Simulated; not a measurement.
# Relaxation around a Y vacancy in YF₃

A Y vacancy in YF₃, a crystal with space group Pnma: neutral, in a supercell of 63 atoms whose total spin moment was set to 3 μB. The atoms were relaxed with PBEsol.

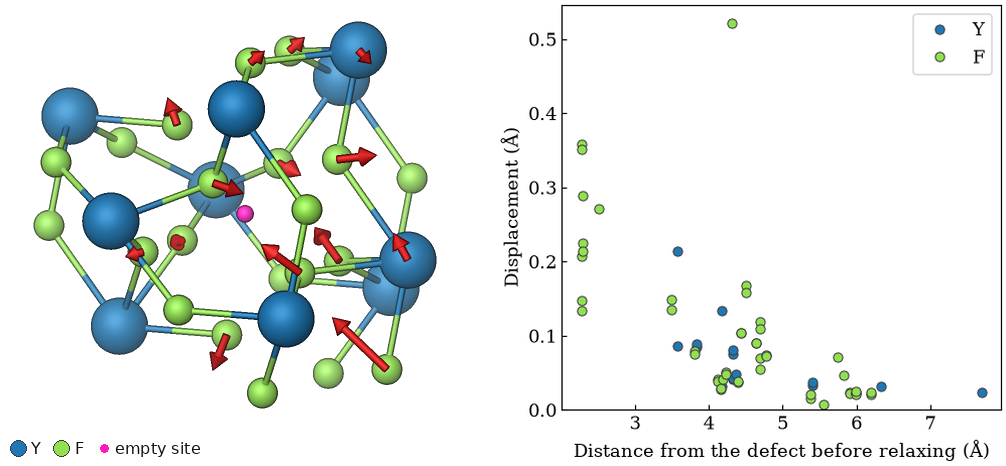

Left: the surroundings of the defect before relaxing, with arrows 3 times as long as the displacements. Right: how far each atom moves.

The nearest neighbours of the empty site are nine F. Some of them move toward it and others away: F from 2.28–2.50 Å to 2.15–2.77 Å. The largest displacement is 0.52 Å; beyond 4.4 Å, half the shortest distance between a defect and its periodic image, no atom moves by more than 0.17 Å.

The run (relaxation of atoms, PBEsol, spin-polarised, Y5F16, 63 atoms, k-mesh 1×1×1, cutoff 420 eV) took 5 min on 8 threads of Arm Neoverse V1, shared host.
